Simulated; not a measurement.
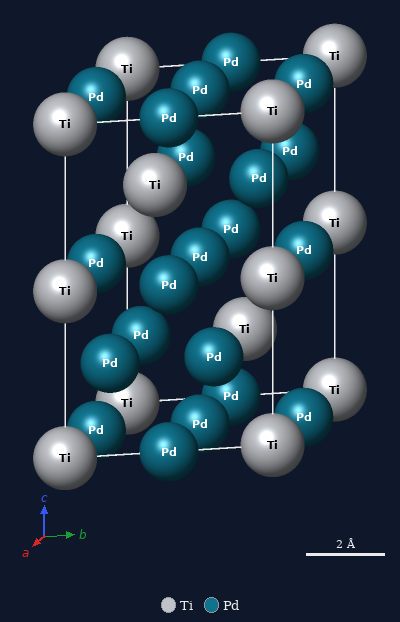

Fig. 1: The input geometry (spheres-only view of the cell of the calculation, seen slightly off an axis).

# TiPd$_{3}$: geometry relaxation (part 1 of 2)

System: TiPd$_{3}$ (P6₃/mmc, 16 atoms in the cell).
Method: DFT PBE, scalar-relativistic, plane waves, PAW, no spin polarisation.

The structure derives from a Materials Project entry. It belongs to a series of runs on one base structure; here: structure listed in a database for this formula (P6_3/mmc, No. 194).

## The program's output
```
Engine: dft, x86_64-unknown-linux-gnu
Pseudopotentials: kind: paw
Pseudopotential: Ti, paw, valence charge 12, recommended cutoff 420 eV (normal), Ti.paw
Pseudopotential: Pd, paw, valence charge 18, recommended cutoff 420 eV (normal), Pd.paw
Functional definition: PBE
  parameter kappa = 0.804
  parameter beta = 0.06672455060314922
  exchange = pbe_x(kappa = kappa, mu = beta*pi^2/3)
  correlation = pbe_c(beta = beta)
Crystal: 16 atoms, lattice volume = 236.743 Å³
Basis set: ecut = 420 eV, 4621 PW (Γ), exchange–correlation on 80×80×128 points (8 copies of the dense FFT grid, shifted against one another)
Bands: 159, of which v1, the nominal top of the filled ones, is band 132 counted from 1 (131 counted from 0)
Symmetry: 24 space group operations
Space group: P63/mmc (ITA 194), of the structure as read, at distance tolerance 6.2e-5 Å
k-points: 14 of 72
Non-local potential: Ti, projectors of the file, l = 0: 3, l = 1: 2, l = 2: 3, l = 3: 1
Non-local potential: Pd, projectors of the file, l = 0: 2, l = 1: 2, l = 2: 2, l = 3: 1
PAW form: soft (Blöchl's): semilocal exchange-correlation on the pseudo side does not see the compensation charge
PAW one-centre angular grid: Ti, 590 points (default); XC on 64 Gauss nodes
PAW one-centre angular grid: Pd, 590 points (default); XC on 64 Gauss nodes
Initial density: superposition of atomic densities (neutral atoms: chi_scale 0, normalization atom), corrected by the library's trained network
Initial wavefunctions: pseudopotential atomic-orbital guess
Functional: x = pbe(κ = 0.804, μ = 0.2195149727645171), c = pbe(β = 0.06672455060314922)
SCF iter   1: F=—  HF=-93683.210431 eV  |F-HF|=—  |Δ(HF+E_count)|=         —  Δρ=3.33e-3  dr2=2.44e-2  ethr=1.77e-3  ⟨swp⟩=4.7  Hψ=7514  notcnv=0  defer=8
preconditioner: auto → Kerker (q_TF=auto, 2.778 Å⁻¹)  [metal: Δε(μ)=0.023 eV  Ē_g=5.236 eV  σ=0.100 eV  W_gap=0.13  n_scr=96 (ndim 8)  ℏωp=28.1 eV  f_vac=0.000  D(μ)=5.44/eV (n_scr^D=34)]
SCF iter   2: F=—  HF=-93683.211740 eV  |F-HF|=—  |Δ(HF+E_count)|=   1.31e-3  Δρ=1.86e-3  dr2=8.75e-3  ethr=9.26e-6  ⟨swp⟩=1.0  Hψ=2562  notcnv=0  defer=13
SCF iter   3: F=—  HF=-93683.212411 eV  |F-HF|=—  |Δ(HF+E_count)|=   6.71e-4  Δρ=2.23e-4  dr2=1.70e-4  ethr=3.31e-6  ⟨swp⟩=2.1  Hψ=2611  notcnv=0  defer=13
SCF iter   4: F=—  HF=-93683.212396 eV  |F-HF|=—  |Δ(HF+E_count)|=   1.53e-5  Δρ=7.16e-5  dr2=1.99e-5  ethr=6.43e-8  ⟨swp⟩=2.1  Hψ=3088  notcnv=0  defer=13
SCF iter   5: F=—  HF=-93683.212843 eV  |F-HF|=—  |Δ(HF+E_count)|=   4.47e-4  Δρ=2.46e-5  dr2=1.81e-6  ethr=7.52e-9  ⟨swp⟩=2.0  Hψ=2904  notcnv=0  defer=13
SCF iter   6: F=-93683.212843 eV  HF=-93683.212843 eV  |F-HF|=7.74e-9  |Δ(HF+E_count)|=   2.07e-7  Δρ=5.73e-6  dr2=6.50e-8  ethr=3.79e-11  ⟨swp⟩=6.1  Hψ=8490  notcnv=0
SCF 1 converged in 6 iterations: F = -93683.212843 eV  dr2 = 6.50e-8
  greatest PAW one-centre occupation: 0.999 electrons in one spin orbital (limit 2), on the Pd atom at site 9 (counted from 0), in its partial waves of l = 0
relax step   1: F+E_penalty+E_count = -93683.21284327 eV  Δ(F+E_penalty+E_count) = +0.000e0 eV  max|allowed force component| = 2.631e-2 eV/Å  Δτ_max = 0.0000 Å  P = +4.108 GPa  Ω = 236.743 Å³  (6 SCF iters, dr2 threshold 1.00e-7 eV, accepted)
Crystal: 16 atoms, lattice volume = 246.852 Å³
Basis set: ecut = 420 eV, 4795 PW (Γ), exchange–correlation on 80×80×128 points (8 copies of the dense FFT grid, shifted against one another)
Initial density: handed on by an earlier stage of this run
Initial wavefunctions: those handed on with the density
iter 1 solved again at ethr=5.97e-4 eV; its pass at ethr=3.10e-3 eV (dr2=1.58e0 eV) is discarded
SCF iter   1: F=—  HF=-93683.379945 eV  |F-HF|=—  |Δ(HF+E_count)|=         —  Δρ=1.75e-2  dr2=1.58e0  ethr=5.97e-4  ⟨swp⟩=1.6  Hψ=8704  notcnv=0
preconditioner: auto → Kerker (q_TF=auto, 2.759 Å⁻¹)  [metal: Δε(μ)=0.066 eV  Ē_g=5.107 eV  σ=0.100 eV  W_gap=0.34  n_scr=98 (ndim 8)  ℏωp=27.6 eV  f_vac=0.000  D(μ)=3.79/eV (n_scr^D=22)]
SCF iter   2: F=—  HF=-93683.268041 eV  |F-HF|=—  |Δ(HF+E_count)|=   1.12e-1  Δρ=9.00e-3  dr2=4.69e-1  ethr=5.97e-4  ⟨swp⟩=2.0  Hψ=2398  notcnv=0
SCF iter   3: F=—  HF=-93683.222115 eV  |F-HF|=—  |Δ(HF+E_count)|=   4.59e-2  Δρ=1.05e-3  dr2=7.18e-3  ethr=1.78e-4  ⟨swp⟩=1.1  Hψ=2228  notcnv=0
SCF iter   4: F=—  HF=-93683.221656 eV  |F-HF|=—  |Δ(HF+E_count)|=   4.59e-4  Δρ=3.65e-4  dr2=3.16e-4  ethr=2.72e-6  ⟨swp⟩=2.0  Hψ=2962  notcnv=0
SCF iter   5: F=—  HF=-93683.222148 eV  |F-HF|=—  |Δ(HF+E_count)|=   4.92e-4  Δρ=1.02e-4  dr2=5.90e-5  ethr=1.20e-7  ⟨swp⟩=2.0  Hψ=3103  notcnv=0
SCF iter   6: F=—  HF=-93683.222141 eV  |F-HF|=—  |Δ(HF+E_count)|=   6.93e-6  Δρ=2.44e-5  dr2=2.20e-6  ethr=2.23e-8  ⟨swp⟩=2.4  Hψ=3451  notcnv=0
SCF iter   7: F=-93683.222140 eV  HF=-93683.222140 eV  |F-HF|=1.59e-7  |Δ(HF+E_count)|=   2.55e-7  Δρ=8.48e-6  dr2=2.52e-7  ethr=6.06e-10  ⟨swp⟩=4.9  Hψ=6442  notcnv=0
SCF 2 converged in 7 iterations: F = -93683.222140 eV  dr2 = 2.52e-7
  greatest PAW one-centre occupation: 0.999 electrons in one spin orbital (limit 2), on the Pd atom at site 8 (counted from 0), in its partial waves of l = 0
relax step   2: F+E_penalty+E_count = -93683.22214024 eV  Δ(F+E_penalty+E_count) = -9.297e-3 eV  max|allowed force component| = 1.006e-2 eV/Å  Δτ_max = 0.0023 Å  P = -3.392 GPa  Ω = 246.852 Å³  energy of the carried Pulay correction = -3.719e-3 eV  (7 SCF iters, dr2 threshold 1.60e-6 eV, accepted)
Crystal: 16 atoms, lattice volume = 242.177 Å³
Basis set: ecut = 420 eV, 4735 PW (Γ), exchange–correlation on 80×80×128 points (8 copies of the dense FFT grid, shifted against one another)
iter 1 solved again at ethr=1.37e-4 eV; its pass at ethr=3.10e-3 eV (dr2=3.62e-1 eV) is discarded
SCF iter   1: F=—  HF=-93683.308482 eV  |F-HF|=—  |Δ(HF+E_count)|=         —  Δρ=8.44e-3  dr2=3.53e-1  ethr=1.37e-4  ⟨swp⟩=1.0  Hψ=8158  notcnv=0
preconditioner: auto → Kerker (q_TF=auto, 2.768 Å⁻¹)  [metal: Δε(μ)=0.015 eV  Ē_g=5.023 eV  σ=0.100 eV  W_gap=0.09  n_scr=96 (ndim 8)  ℏωp=27.8 eV  f_vac=0.000  D(μ)=6.07/eV (n_scr^D=36)]
SCF iter   2: F=—  HF=-93683.286220 eV  |F-HF|=—  |Δ(HF+E_count)|=   2.23e-2  Δρ=4.39e-3  dr2=1.07e-1  ethr=1.34e-4  ⟨swp⟩=1.0  Hψ=2226  notcnv=0
SCF iter   3: F=—  HF=-93683.276399 eV  |F-HF|=—  |Δ(HF+E_count)|=   9.82e-3  Δρ=7.17e-4  dr2=3.51e-3  ethr=4.04e-5  ⟨swp⟩=1.1  Hψ=2228  notcnv=0
SCF iter   4: F=—  HF=-93683.276083 eV  |F-HF|=—  |Δ(HF+E_count)|=   3.17e-4  Δρ=1.55e-4  dr2=6.09e-5  ethr=1.33e-6  ⟨swp⟩=1.4  Hψ=2347  notcnv=0
SCF iter   5: F=—  HF=-93683.276561 eV  |F-HF|=—  |Δ(HF+E_count)|=   4.78e-4  Δρ=3.76e-5  dr2=3.91e-6  ethr=2.31e-8  ⟨swp⟩=2.0  Hψ=3135  notcnv=0
SCF iter   6: F=-93683.276560 eV  HF=-93683.276560 eV  |F-HF|=3.80e-7  |Δ(HF+E_count)|=   4.10e-7  Δρ=1.08e-5  dr2=5.52e-7  ethr=6.06e-10  ⟨swp⟩=4.7  Hψ=7227  notcnv=0
SCF 3 converged in 6 iterations: F = -93683.276560 eV  dr2 = 5.52e-7
relax step   3: F+E_penalty+E_count = -93683.27655986 eV  Δ(F+E_penalty+E_count) = -5.442e-2 eV  max|allowed force component| = 2.612e-3 eV/Å  Δτ_max = 0.0008 Å  P = -0.158 GPa  Ω = 242.177 Å³  energy of the carried Pulay correction = -2.019e-3 eV  (6 SCF iters, dr2 threshold 1.60e-6 eV, accepted)
Initial wavefunctions: pseudopotential atomic-orbital guess (no wavefunctions were taken with the density)
iter 1 solved again at ethr=2.65e-8 eV; its pass at ethr=3.10e-3 eV (dr2=6.98e-5 eV) is discarded
SCF iter   1: F=—  HF=-93683.277481 eV  |F-HF|=—  |Δ(HF+E_count)|=         —  Δρ=3.03e-4  dr2=5.93e-6  ethr=2.65e-8  ⟨swp⟩=3.4  Hψ=12474  notcnv=0
preconditioner: auto → Kerker (q_TF=auto, 2.768 Å⁻¹)  [metal: Δε(μ)=0.018 eV  Ē_g=5.084 eV  σ=0.100 eV  W_gap=0.10  n_scr=96 (ndim 8)  ℏωp=27.8 eV  f_vac=0.000  D(μ)=5.48/eV (n_scr^D=34)]
SCF iter   2: F=—  HF=-93683.278251 eV  |F-HF|=—  |Δ(HF+E_count)|=   7.70e-4  Δρ=1.54e-4  dr2=1.61e-6  ethr=2.25e-9  ⟨swp⟩=1.0  Hψ=2226  notcnv=0
SCF iter   3: F=—  HF=-93683.278407 eV  |F-HF|=—  |Δ(HF+E_count)|=   1.56e-4  Δρ=6.59e-6  dr2=4.58e-8  ethr=6.09e-10  ⟨swp⟩=2.6  Hψ=3148  notcnv=0
SCF iter   4: F=—  HF=-93683.278407 eV  |F-HF|=—  |Δ(HF+E_count)|=   1.89e-7  Δρ=1.83e-6  dr2=1.30e-8  ethr=1.73e-11  ⟨swp⟩=2.1  Hψ=3710  notcnv=0
iter 5 did not close the SCF: its close was put off for the readings that it lacked (scf_convergence_deferred on its scf_iter line)
SCF iter   5: F=-93683.278407 eV  HF=-93683.278407 eV  |F-HF|=1.60e-10  |Δ(HF+E_count)|=   3.70e-9  Δρ=2.72e-7  dr2=2.25e-10  ethr=4.93e-12  ⟨swp⟩=2.0  Hψ=3153  notcnv=0
SCF iter   6: F=-93683.278407 eV  HF=-93683.278407 eV  |F-HF|=1.46e-11  |Δ(HF+E_count)|=  1.46e-11  Δρ=6.13e-8  dr2=7.72e-12  ethr=1.00e-12  ⟨swp⟩=1.7  Hψ=4837  notcnv=0
SCF 4 converged in 6 iterations: F = -93683.278407 eV  dr2 = 7.72e-12
relax step   4: F+E_penalty+E_count = -93683.27840726 eV  Δ(F+E_penalty+E_count) = -1.847e-3 eV  max|allowed force component| = 2.419e-3 eV/Å  Δτ_max = 0.0000 Å  P = -0.170 GPa  Ω = 242.177 Å³  stress off target by 1.78e-1 GPa  SCF on the basis re-selected at this cell (its energy is not comparable with the rows above)  (6 SCF iters)
```

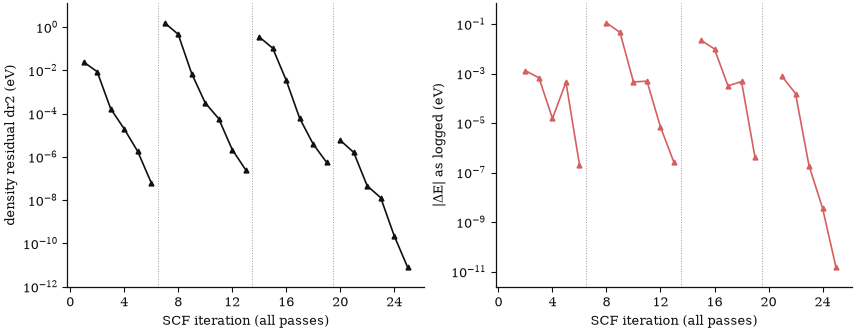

Fig. 2: Convergence of the self-consistent field: density residual dr2 and size of the energy change against the SCF iteration. The dotted lines part the SCF passes of the relaxation: geometry steps, rejected trials and re-solves on a re-selected basis. The passes take 6, 7, 6 and 6 iterations.

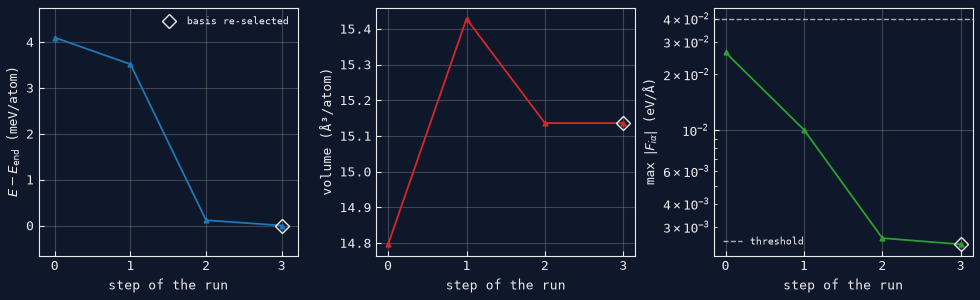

Fig. 3: Progress of the relaxation, step by step (the first geometry is step 0 here and step 1 in the log).

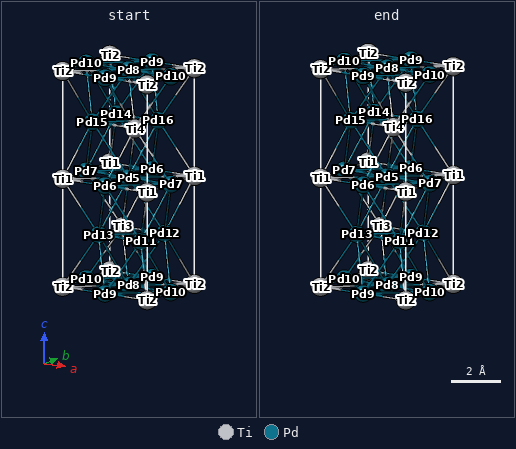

Fig. 4: Before (left) and after (right) the relaxation, at one scale (ball-and-stick view of the cell of the calculation, seen slightly off an axis). Over 2 geometry steps the energy falls by 4.0 meV per atom. Largest force component: 0.026 eV/Å at the start, 0.0024 eV/Å at the end. Pressure: 4.11 GPa at the start and −0.17 GPa at the end. No atom moves by more than 0.005 Å relative to the cell. Cell: a = b 5.514 → 5.554 Å (+0.7 %), c 8.990 → 9.067 Å (+0.9 %). Volume +2.3 %. Among the contacts that change: Pd10–Pd11 2.754 → 2.777 Å, Pd11–Pd12 2.760 → 2.782 Å, Ti3–Pd10 2.754 → 2.776 Å, Ti1–Pd11 2.753 → 2.775 Å. The space group stays P6_3/mmc (No. 194). A last SCF at the same geometry on a re-selected plane-wave basis shifts the energy by −0.1 meV per atom. (Atoms are counted from 1 in the order of the input.)

```
basis re-selected at this cell: Δ(F+E_penalty+E_count) = -1.847e-3 eV, ΔP = -0.012 GPa vs the last step (what re-selecting the basis moved, of the pressure what is left beyond the Pulay correction that the steps carried, after the strain that the cell walked since its last selection, with what the two solves' SCF thresholds leave and, on support functions, any second-order correction that the steps lacked; it is no measure of the basis error at this ecutwfc). This SCF's stress stands 1.78e-1 GPa from its target on what of the cell is left free (relax.cell.stress_tol is 4.00e-1 GPa) and its largest allowed force component is 2.42e-3 eV/Å (relax.f_tol is 4.00e-2 eV/Å): within both
SCF converged after 6 iterations
Free energy (F): -93683.278407 eV
Harris-Foulkes:  -93683.278407 eV  (|F-HF|=1.46e-11)
Internal energy: -93683.251005 eV  (E = F + TS)
E sigma→0 (E₀):  -93683.264706 eV
Entropy (-TS):   -0.027402 eV (-1.713 meV/atom)
Fermi energy:    18.976238 eV
--- Per-component energies (eV) ---
  E_band       = -2388.785248
  E_kinetic    = 7251.650868
  E_local      = -25170.998901  (includes V_loc(G=0)·N_el)
  E_nonlocal   = 2617.700796
  E_hartree    = 10288.478072
  E_xc         = -2422.794449
  E_vxc        = -3039.170284  (∫ρ·V_xc dr)
  E_paw        = -49184.001674  (= ΣΔE_a)
  E_vpaw       = -4624.926597  (= ΣTr[D̂ρ^β])
  E_aug_tail   = 0.003039  (compensation charges beyond the density's cutoff)
  E_ewald      = -37063.288757
  E_smearing   = -0.027402  (= −TS)
  E_closure    = 0.000000  (closes the sum)
  Σ components = -93683.278407   (vs F -93683.278407, Δ=0.00e0)
--- Forces (eV/Å), atoms counted from 1 ---
  atom   1  Ti     0.00000000     0.00000000     0.00000000
  atom   2  Ti     0.00000000     0.00000000     0.00000000
  atom   3  Ti     0.00000000     0.00000000     0.00000000
  atom   4  Ti    -0.00000000     0.00000000    -0.00000000
  atom   5  Pd    -0.00000000    -0.00000000     0.00000000
  atom   6  Pd    -0.00000000    -0.00000000     0.00000000
  atom   7  Pd    -0.00000000     0.00000000     0.00000000
  atom   8  Pd    -0.00000000    -0.00000000     0.00000000
  atom   9  Pd    -0.00000000    -0.00000000    -0.00000000
  atom  10  Pd    -0.00000000     0.00000000     0.00000000
  atom  11  Pd    -0.00209527     0.00120971     0.00000000
  atom  12  Pd     0.00000000    -0.00241941     0.00000000
  atom  13  Pd     0.00209527     0.00120971    -0.00000000
  atom  14  Pd     0.00209527    -0.00120971    -0.00000000
  atom  15  Pd    -0.00000000     0.00241941    -0.00000000
  atom  16  Pd    -0.00209527    -0.00120971     0.00000000
  max |Σ_I F_I| component: 1.60e-17 eV/Å
--- Stress (GPa, compression-positive) ---
       -0.177654       0.000000      -0.000000
        0.000000      -0.177654      -0.000000
       -0.000000      -0.000000      -0.154053
  P = ⅓ Tr σ = -0.1698 GPa (-1.698 kbar)
--- Band table (eV; the first three rows and the last of 14) ---
  k-point 0: bands = ["-65.8161", "-65.8077", "-65.7860", "-65.7860", "-65.7850", "-65.7835", "-65.7835", "-65.7766", "-65.7608", "-65.7608", "-65.7583", "-65.7583", "-39.1023", "-39.1014", "-38.9281", "-38.9278", "-31.6721", "-31.6721", "-31.6567", "-31.6502", "-31.6434", "-31.6327", "-31.6327", "-31.6308", "-31.6308", "-31.6241", "-31.6237", "-31.5863", "-31.5863", "-31.5472", "-31.5472", "-31.5416", "-31.5154", "-31.5114", "-31.4871", "-31.4871", "-31.4843", "-31.4843", "-31.4698", "-31.4541",
      "-31.4434", "-31.4141", "-31.4141", "-31.3781", "-31.3781", "-31.3764", "-31.3764", "-31.3568", "-31.3248", "-31.3248", "-31.3220", "-31.3220", "-15.3255", "-15.3255", "-15.3232", "-15.3232", "-15.3076", "-15.2983", "-15.1636", "-15.1636", "-15.1626", "-15.1626", "-15.1088", "-15.1060", "11.4171", "13.1166", "13.1260", "13.2325", "13.2464", "13.4266", "13.4266", "13.4561", "13.4564", "13.4564", "13.5412", "13.6180", "13.6180", "13.9056", "14.1032", "14.1462",
      "14.1462", "14.3600", "14.3600", "14.6188", "14.6771", "14.6771", "14.6982", "14.9080", "14.9080", "15.2835", "15.2835", "15.2847", "15.3934", "15.5746", "15.8873", "15.8873", "15.9035", "15.9035", "15.9612", "16.0110", "16.0110", "16.1854", "16.2823", "16.2823", "16.3004", "16.3004", "16.3500", "16.3500", "16.3666", "16.3666", "16.6135", "16.6175", "16.9768", "16.9768", "17.1311", "17.1311", "17.2019", "17.2019", "17.9417", "18.1097",
      "18.1646", "18.1816", "18.2097", "18.2097", "18.2634", "18.2901", "18.2901", "18.3948", "18.4283", "19.2836", "19.2858", "19.2858", "19.5866", "19.5866", "19.7401", "19.7401", "19.9806", "19.9806", "20.0158", "20.0158", "20.0508", "20.0690", "20.0690", "20.2933", "20.2933", "20.4490", "20.5915", "20.6173", "20.6173", "20.6353", "20.6353", "20.6801", "20.8139", "20.8139", "22.3552", "22.3552", "22.7199", "22.7199", "22.8721"]
```

Timing: the PBE cell relaxation behind this (16 atoms in its input) needed 69 s on one thread of Intel Xeon 6975P-C (Granite Rapids), with a peak memory of 0.8 GiB. Command: `dft run input.yaml --threads 1 --pin off --max-ram 2560MiB --backend cpu --events-out ev --progress --plain --runs-dir out`. The host was shared, and the program was a development build.
